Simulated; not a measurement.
# The self-interstitial Na_i (8-fold void) in NaI (Fm-3m) at charge −1

How does the lattice of NaI (Fm-3m) respond to Na_i (8-fold void) at charge −1, and which states lie at the filling edge? The model is a cell of 54 host atoms with 1 Na put in.

Main program and level: unnamed code; plane-wave PAW DFT, PBEsol; relaxation and single points of a defect supercell at fixed charge in a uniform background.

## Step 1: Set-up

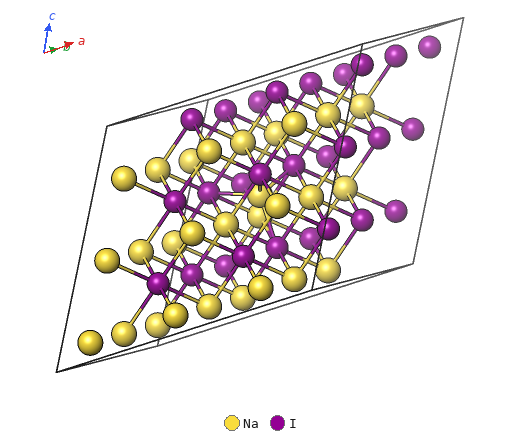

The starting structure, seen slightly off an axis (sodium yellow, iodine purple). Bonds to atoms that aren't drawn are left out.

The cell holds 55 atoms: 28 Na and 27 I. Cell: a = 13.582 Å, b = 13.582 Å, c = 13.582 Å, α = 60.0°, β = 60.0°, γ = 60.0°. It derives from NaI (space group Fm-3m). Nearest the centre at fractional (0.750, 0.083, 0.750): Na55 at 0.00 Å, I54 at 2.77 Å, Na41 at 2.77 Å, Na5 at 2.77 Å, I24 at 2.77 Å, I40 at 2.77 Å, Na37 at 2.77 Å, I42 at 2.77 Å. The cell carries charge −1.

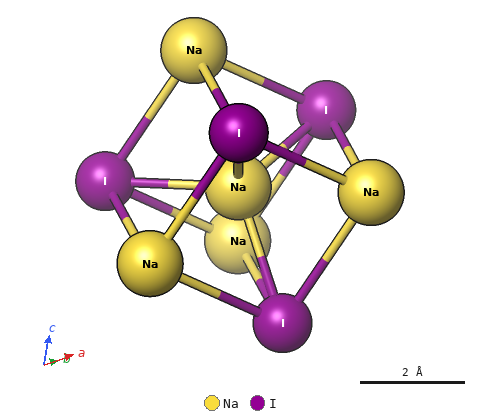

The atoms within 5 Å of the centre.

Structure file:

```xyz
55
Lattice="0.0000 9.6039 9.6039 9.6039 0.0000 9.6039 9.6039 9.6039 0.0000" Properties=species:S:1:pos:R:3 pbc="T T T"
Na    0.0000    0.0000    0.0000
I     3.2013    3.2013    3.2013
Na    3.2013    3.2013    0.0000
I     6.4026    6.4026    3.2013
Na    6.4026    6.4026    0.0000
I     9.6039    9.6039    3.2013
Na    3.2013    0.0000    3.2013
I     6.4026    3.2013    6.4026
Na    6.4026    3.2013    3.2013
I     9.6039    6.4026    6.4026
Na    9.6039    6.4026    3.2013
I    12.8052    9.6039    6.4026
Na    6.4026    0.0000    6.4026
I     9.6039    3.2013    9.6039
Na    9.6039    3.2013    6.4026
I    12.8052    6.4026    9.6039
Na   12.8052    6.4026    6.4026
I    16.0065    9.6039    9.6039
Na    0.0000    3.2013    3.2013
I     3.2013    6.4026    6.4026
Na    3.2013    6.4026    3.2013
I     6.4026    9.6039    6.4026
Na    6.4026    9.6039    3.2013
I     9.6039   12.8052    6.4026
Na    3.2013    3.2013    6.4026
I     6.4026    6.4026    9.6039
Na    6.4026    6.4026    6.4026
I     9.6039    9.6039    9.6039
Na    9.6039    9.6039    6.4026
I    12.8052   12.8052    9.6039
Na    6.4026    3.2013    9.6039
I     9.6039    6.4026   12.8052
Na    9.6039    6.4026    9.6039
I    12.8052    9.6039   12.8052
Na   12.8052    9.6039    9.6039
I    16.0065   12.8052   12.8052
Na    0.0000    6.4026    6.4026
I     3.2013    9.6039    9.6039
Na    3.2013    9.6039    6.4026
I     6.4026   12.8052    9.6039
Na    6.4026   12.8052    6.4026
I     9.6039   16.0065    9.6039
Na    3.2013    6.4026    9.6039
I     6.4026    9.6039   12.8052
Na    6.4026    9.6039    9.6039
I     9.6039   12.8052   12.8052
Na    9.6039   12.8052    9.6039
I    12.8052   16.0065   12.8052
Na    6.4026    6.4026   12.8052
I     9.6039    9.6039   16.0065
Na    9.6039    9.6039   12.8052
I    12.8052   12.8052   16.0065
Na   12.8052   12.8052   12.8052
I    16.0065   16.0065   16.0065
Na    8.0033   14.4059    8.0033
```

Known beforehand: the electronic dielectric constant, 3.48, and the static one, 7.34, from a response run on this crystal (DFPT, PBEsol) at that run's own cell.

The cell's shortest repeat is 13.6 Å.

## Step 2: Relaxing the atoms, PBEsol

Random displacements of about 0.05 Å break the site symmetry at the start, so that the relaxation can reach a distorted minimum if there is one. Forces are taken at one point at (¼, ¼, ¼). The cell holds 1 electron more than the neutral one, with a uniform background that keeps it neutral on the whole.

Input file qm1.relax/input.yaml:

```yaml
crystal:
  lattice:
    - [0.0, 3.20130261, 3.20130261]
    - [3.20130261, 0.0, 3.20130261]
    - [3.20130261, 3.20130261, 0.0]
  atoms:
    - { symbol: Na, position: [0.0, 0.0, 0.0] }
    - { symbol: I, position: [0.5, 0.5, 0.5] }
  supercell: [3, 3, 3]
  defects: [{ interstitial: { symbol: Na, position: [0.75, 0.083333, 0.75] } }]
total_charge: -1
basis:
  ecutwfc: 420
  xc_grid: 2
hamiltonian:
  xc: pbesol
  pseudopotentials: { kind: paw, paw: { folder: soft_1 }, xc_functional: pbe }
kpoints:
  mp_grid: { grid: [1, 1, 1], shift: [0.25, 0.25, 0.25] }
scf:
  occupations: { method: fixed }
  max_iter: 100
output:
  forces: true
  charged_corrections: { epsilon: 3.48, static_epsilon: 7.34 }
relax:
  f_tol: 0.02
  max_steps: 80
  random_displacement: { amplitude: 0.05, seed: 5499 }
checkpoint:
  write: "../qm1.relax.run"
  compress: false
  write_wavefunctions: true
  write_every: 100000
```

Command:

```sh
$ dft run input.yaml --threads 4 --pin off --max-ram 15073MiB --backend cpu --events-out ev --progress --plain --runs-dir out
```

Numbers of over 12 decimals in the logs are rounded to 6 here.

Log:

```text
[... repeated set-up lines and file paths are left out, and long positions are rounded to six places ...]
Engine: dft, aarch64-unknown-linux-gnu
Pseudopotentials: kind: paw
Pseudopotential: Na, paw, valence charge 9, recommended cutoff 420 eV (normal), soft_1/Na.paw
Pseudopotential: I, paw, valence charge 17, recommended cutoff 420 eV (normal), soft_1/I.paw
Functional definition: PBEsol
  exchange = pbesol_x
  correlation = pbesol_c
Crystal: 55 atoms, lattice volume = 1771.634 Å³
Basis set: ecut = 420 eV, 34621 PW (Γ), exchange–correlation on 192×192×192 points (8 copies of the dense FFT grid, shifted against one another)
Bands: 428, of which v1, the nominal top of the filled ones, is band 356 counted from 1 (355 counted from 0)
Symmetry: 1 space group operations
k-points: 1
Non-local potential: Na, projectors of the file, l = 0: 3, l = 1: 2, l = 2: 1
Non-local potential: I, projectors of the file, l = 0: 2, l = 1: 2, l = 2: 2, l = 3: 1
PAW form: soft (Blöchl's): semilocal exchange-correlation on the pseudo side does not see the compensation charge
PAW frozen core: Na, regenerated for the run's functional, and the local potential with it (the file was generated under x = pbe(κ = 0.804, μ = 0.219515), c = pbe(β = 0.066725))
PAW frozen core: I, regenerated for the run's functional, and the local potential with it (the file was generated under x = pbe(κ = 0.804, μ = 0.219515), c = pbe(β = 0.066725))
PAW one-centre angular grid: Na, 110 points (default); XC on 64 Gauss nodes
PAW one-centre angular grid: I, 590 points (default); XC on 64 Gauss nodes
Initial density: superposition of atomic densities (chi_scale 0.1, normalization cell, long waves kept (reshape's long-wave potential 0.21 eV rms))
Initial wavefunctions: pseudopotential atomic-orbital guess
Functional: x = pbesol(κ = 0.804, μ = 0.123457), c = pbesol(β = 0.046)
SCF iter   1: F=—  HF=-242091.327534 eV  |F-HF|=—  |Δ(HF+E_count)|=         —  Δρ=6.14e-2  dr2=7.66e1  ethr=3.10e-3  ⟨swp⟩=6.0  Hψ=1233  notcnv=0  defer=69
preconditioner: auto → Resta (q_TF=auto, 2.344 Å⁻¹)  ε∞=3.8  [insulator: Δε(μ)=0.357 eV  Ē_g=6.793 eV  n_scr=386 (ndim 8)  ℏωp=11.3 eV  f_vac=0.004  ε∞_Penn≈3.8]
SCF iter   2: F=—  HF=-242061.904092 eV  |F-HF|=—  |Δ(HF+E_count)|=    2.94e1  Δρ=2.14e-2  dr2=1.26e1  ethr=3.10e-3  ⟨swp⟩=5.0  Hψ=845  notcnv=0  defer=68
SCF iter   3: F=—  HF=-242056.815791 eV  |F-HF|=—  |Δ(HF+E_count)|=    5.09e0  Δρ=5.97e-3  dr2=9.92e-1  ethr=1.77e-3  ⟨swp⟩=3.0  Hψ=673  notcnv=0  defer=68
SCF iter   4: F=—  HF=-242056.498901 eV  |F-HF|=—  |Δ(HF+E_count)|=   3.17e-1  Δρ=1.45e-3  dr2=6.92e-2  ethr=1.39e-4  ⟨swp⟩=5.0  Hψ=807  notcnv=0  defer=70
SCF iter   5: F=—  HF=-242056.492012 eV  |F-HF|=—  |Δ(HF+E_count)|=   6.89e-3  Δρ=5.42e-4  dr2=6.43e-3  ethr=9.71e-6  ⟨swp⟩=4.0  Hψ=809  notcnv=0  defer=70
SCF iter   6: F=—  HF=-242056.490544 eV  |F-HF|=—  |Δ(HF+E_count)|=   1.47e-3  Δρ=1.34e-4  dr2=4.39e-4  ethr=9.03e-7  ⟨swp⟩=3.0  Hψ=721  notcnv=0  defer=70
SCF iter   7: F=—  HF=-242056.491067 eV  |F-HF|=—  |Δ(HF+E_count)|=   5.23e-4  Δρ=3.18e-5  dr2=1.96e-5  ethr=6.17e-8  ⟨swp⟩=2.0  Hψ=716  notcnv=0  defer=70
SCF iter   8: F=-242056.491090 eV  HF=-242056.491089 eV  |F-HF|=8.07e-7  |Δ(HF+E_count)|=   2.23e-5  Δρ=1.36e-5  dr2=2.43e-6  ethr=1.40e-9  ⟨swp⟩=5.0  Hψ=1338  notcnv=0
SCF 1 converged in 8 iterations: F = -242056.491090 eV  dr2 = 2.43e-6
  greatest PAW one-centre occupation: 0.999 electrons in one spin orbital (limit 2), on the Na atom at site 54 (counted from 0), in its partial waves of l = 0
relax step   1: F+E_penalty+E_count = -242056.49108974 eV  Δ(F+E_penalty+E_count) = +0.000e0 eV  max|allowed force component| = 5.563e-1 eV/Å  Δτ_max = 0.0000 Å  (8 SCF iters, dr2 threshold 1.00e-5 eV, accepted)
[... the SCF cycles and remarks between the steps are left out from here to the last step ...]
relax step   2: F+E_penalty+E_count = -242057.15667061 eV  Δ(F+E_penalty+E_count) = -6.656e-1 eV  max|allowed force component| = 2.750e-1 eV/Å  Δτ_max = 0.1634 Å  (6 SCF iters, dr2 threshold 1.93e-5 eV, accepted)
relax step   3: F+E_penalty+E_count = -242057.37457360 eV  Δ(F+E_penalty+E_count) = -2.179e-1 eV  max|allowed force component| = 6.307e-2 eV/Å  Δτ_max = 0.1970 Å  (6 SCF iters, dr2 threshold 4.73e-6 eV, accepted)
SCF iter   1: F=—  HF=-242057.468063 eV  |F-HF|=—  |Δ(HF+E_count)|=         —  Δρ=3.30e-3  dr2=1.78e-1  ethr=2.33e-4  ⟨swp⟩=6.0  Hψ=898  notcnv=0  defer=70
SCF iter   2: F=—  HF=-242057.412536 eV  |F-HF|=—  |Δ(HF+E_count)|=   5.55e-2  Δρ=1.69e-3  dr2=3.79e-2  ethr=2.49e-5  ⟨swp⟩=3.0  Hψ=674  notcnv=0  defer=70
SCF iter   3: F=—  HF=-242057.396097 eV  |F-HF|=—  |Δ(HF+E_count)|=   1.64e-2  Δρ=2.05e-4  dr2=7.66e-4  ethr=5.32e-6  ⟨swp⟩=4.0  Hψ=724  notcnv=0  defer=70
SCF iter   4: F=—  HF=-242057.395880 eV  |F-HF|=—  |Δ(HF+E_count)|=   2.16e-4  Δρ=5.17e-5  dr2=4.89e-5  ethr=1.08e-7  ⟨swp⟩=3.0  Hψ=717  notcnv=0  defer=70
SCF iter   5: F=—  HF=-242057.394496 eV  |F-HF|=—  |Δ(HF+E_count)|=   1.38e-3  Δρ=1.38e-5  dr2=3.96e-6  ethr=6.87e-9  ⟨swp⟩=2.0  Hψ=783  notcnv=0  defer=70
SCF iter   6: F=—  HF=-242057.394496 eV  |F-HF|=—  |Δ(HF+E_count)|=   8.57e-8  Δρ=3.81e-6  dr2=3.13e-7  ethr=5.56e-10  ⟨swp⟩=2.0  Hψ=717  notcnv=0  defer=70
SCF iter   7: F=-242057.394497 eV  HF=-242057.394497 eV  |F-HF|=3.61e-9  |Δ(HF+E_count)|=   1.95e-7  Δρ=1.05e-6  dr2=2.50e-8  ethr=1.40e-11  ⟨swp⟩=5.0  Hψ=1338  notcnv=0
SCF 4 converged in 7 iterations: F = -242057.394497 eV  dr2 = 2.50e-8
relax step   4: F+E_penalty+E_count = -242057.39449665 eV  Δ(F+E_penalty+E_count) = -1.992e-2 eV  max|allowed force component| = 5.116e-3 eV/Å  Δτ_max = 0.0860 Å  (7 SCF iters, accepted)
NSCF: frozen V_eff on 1 k-points
the band table was solved once a step of the walk had ended and its energy, with any forces and stress, was formed, with the checks that follow a solve (1919 applications of the Hamiltonian). They found nothing against the state; [...]
SCF converged after 7 iterations
Free energy (F): -242057.394497 eV
Harris-Foulkes:  -242057.394497 eV  (|F-HF|=3.61e-9)
Internal energy: -242057.394497 eV  (E = F + TS)
E sigma→0 (E₀):  -242057.394497 eV
Fermi energy:    7.102879 eV
--- Per-component energies (eV) ---
  E_band       = -16519.586766
  E_kinetic    = 7509.057266
  E_local      = -99567.955422  (includes V_loc(G=0)·N_el)
  E_nonlocal   = 11014.354038
  E_hartree    = 40268.714909
  E_xc         = -3930.617505
  E_vxc        = -4335.551505  (∫ρ·V_xc dr)
  E_paw        = -134973.739292  (= ΣΔE_a)
  E_vpaw       = -11676.849882  (= ΣTr[D̂ρ^β])
  E_aug_tail   = -0.065992  (compensation charges beyond the density's cutoff)
  E_ewald      = -62389.801592
  E_core_change = 12.659095  (= ΣΔE_core)
  E_smearing   = -0.000000  (= −TS)
  E_closure    = 0.000000  (closes the sum)
  E_deformation_potential = -10.636463  (in the stress; not in F)
  Σ components = -242057.394497   (vs F -242057.394497, Δ=0.00e0)
--- Forces (eV/Å), atoms counted from 1 ---
  atom   1  Na     0.00142300    -0.00278269     0.00035377
  atom   2  I      0.00040189     0.00006468    -0.00000506
  [... 2 atoms left out ...]
  atom   5  Na     0.00202140    -0.00261236    -0.00179994
  [... 18 atoms left out ...]
  atom  24  I     -0.00347944     0.00046032     0.00164219
  [... 11 atoms left out ...]
  atom  36  I     -0.00142899    -0.00131677    -0.00112562
  atom  37  Na    -0.00208298     0.00028758     0.00208866
  [... 2 atoms left out ...]
  atom  40  I      0.00356155     0.00318383    -0.00511571
  atom  41  Na     0.00066355     0.00136354     0.00262650
  atom  42  I     -0.00207608    -0.00230640    -0.00309648
  [... 4 atoms left out ...]
  atom  47  Na    -0.00243229     0.00095187     0.00001231
  [... 6 atoms left out ...]
  atom  54  I      0.00285349    -0.00443222     0.00232769
  atom  55  Na     0.00068984     0.00029849    -0.00044730
  max |Σ_I F_I| component: 1.01e-5 eV/Å
--- Charged-cell corrections in eV (Makov–Payne, q = -1.000 e, ε = 7.340) ---
  F (periodic)     = -242057.394497  (uncorrected; the corrections below are reported, never added to it)
  E_corr1          = +0.234139  (monopole, q²α_M/2εL)
  F Makov-Payne    = -242057.160358  (F + E_corr1; no measured alignment; for a localised charge, not one spread in a band: unchecked)
  no potential alignment in this run, which stands beside a crystal: run the host's input off dft write-host-input, and read the two finished runs by dft place-levels (neither reads a slab, a wire or a sheet, whose cell leaves a vacuum)
--- Band table (eV) ---
  k-point 0: bands = ["-46.9944", "-46.9582", "-46.9573", "-46.9564", [... 420 left out ...] "11.2449", "11.2476", "11.2478", "11.2877"]
--- Relaxed structure (4 steps of the walk, 4 accepted, 0 SCFs on fresh bases) ---
  F+E_penalty+E_count = -242057.39449665 eV   max|allowed force component| = 5.116e-3 eV/Å
  atoms:
    - { symbol: Na, position: [0.002978, -0.001977, 0.002522] }
    - { symbol: I, position: [0.167287, 0.166361, 0.166610] }
    [... 2 atoms left out ...]
    - { symbol: Na, position: [0.038076, -0.012845, 0.653772] }
    [... 18 atoms left out ...]
    - { symbol: I, position: [0.488221, 0.170796, 0.837702] }
    [... 11 atoms left out ...]
    - { symbol: I, position: [0.496404, 0.829470, 0.837625] }
    - { symbol: Na, position: [0.654077, -0.012562, 0.037009] }
    [... 2 atoms left out ...]
    - { symbol: I, position: [0.838249, 0.171223, 0.486843] }
    - { symbol: Na, position: [0.654364, -0.012681, 0.654176] }
    - { symbol: I, position: [0.837599, 0.170678, 0.837156] }
    [... 4 atoms left out ...]
    - { symbol: Na, position: [0.654079, 0.370587, 0.654227] }
    [... 6 atoms left out ...]
    - { symbol: I, position: [0.838139, 0.820585, 0.837628] }
    - { symbol: Na, position: [0.750752, 0.083000, 0.749194] }
```

Wall time 2.1 min (4 threads of Arm Neoverse V2, shared host); peak memory 4.1 GiB.

The steps of the relaxation:

```csv
step,energy less that of the first step (eV),largest force component (eV/Å)
1,0.0000,0.5563
2,-0.6656,0.2750
3,-0.8835,0.0631
4,-0.9034,0.0051
```

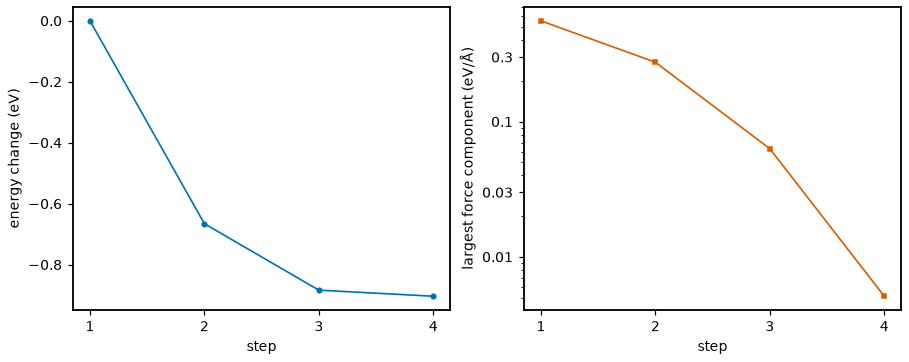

Energy and largest force along the relaxation.

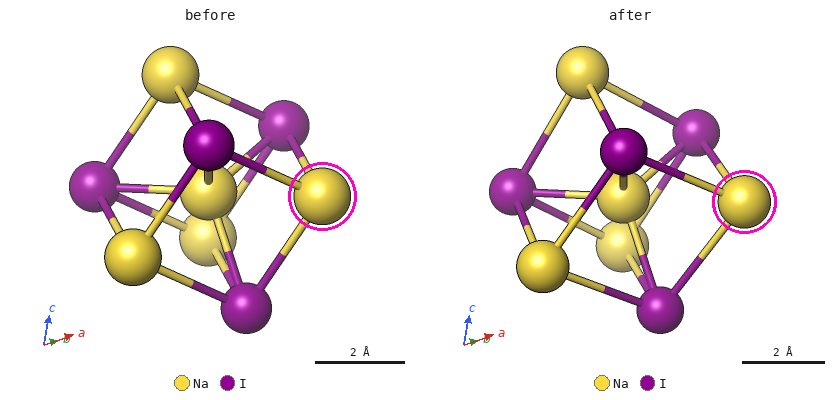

Before and after: the atoms that start within 5 Å of the centre. Na5, which moves most, is ringed if it is among them.

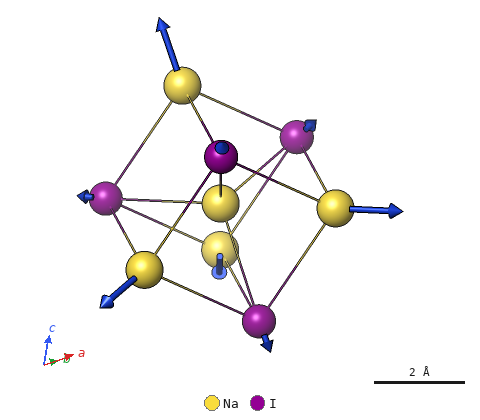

Displacements in the relaxation from the typed sites near the centre, exaggerated, the mean shift taken out; the longest in the cell stands for 0.42 Å.

The atoms that moved most (Å, from the sites as typed, ahead of the random displacement, the mean shift of all atoms taken out):

```
atom      dx      dy      dz  length
 Na5  -0.244   0.241   0.241   0.419
Na41  -0.239  -0.239  -0.241   0.415
Na47   0.241  -0.241   0.235   0.414
Na37   0.238   0.234  -0.243   0.413
 I40  -0.080  -0.080   0.089   0.144
 I54  -0.078   0.087  -0.078   0.140
 I42   0.078   0.077   0.078   0.135
 I24   0.085  -0.072  -0.075   0.134
```

The largest force component ends at 0.0051 eV/Å, within the tolerance of 0.02 eV/Å. The energy fell by 0.90 eV, counted from the randomly displaced start.

Neighbours of Na55 at the end:

```csv
atom,distance (Å)
I40,2.909
I54,2.910
I42,2.911
I24,2.911
Na41,3.184
Na5,3.186
Na47,3.189
Na37,3.192
```

(Part 1 of 2 ends here.)

[Logs are printed without paths, hosts, clocks, repeated set-up lines and the standing remarks that a program may print on its own settings, such as how far it seeks lower states.]

[Hosts, paths, dates, database ids (printed as entryN), source tags and the programs' standing remarks are cut or masked in the printed files.]

[A defect's name tells the site on which it was built; relaxed atoms can leave that site.]

[For some hosts the program warned that the k-mesh of the response run may be too coarse for force constants and the static dielectric constant; such warnings are not shown here.]
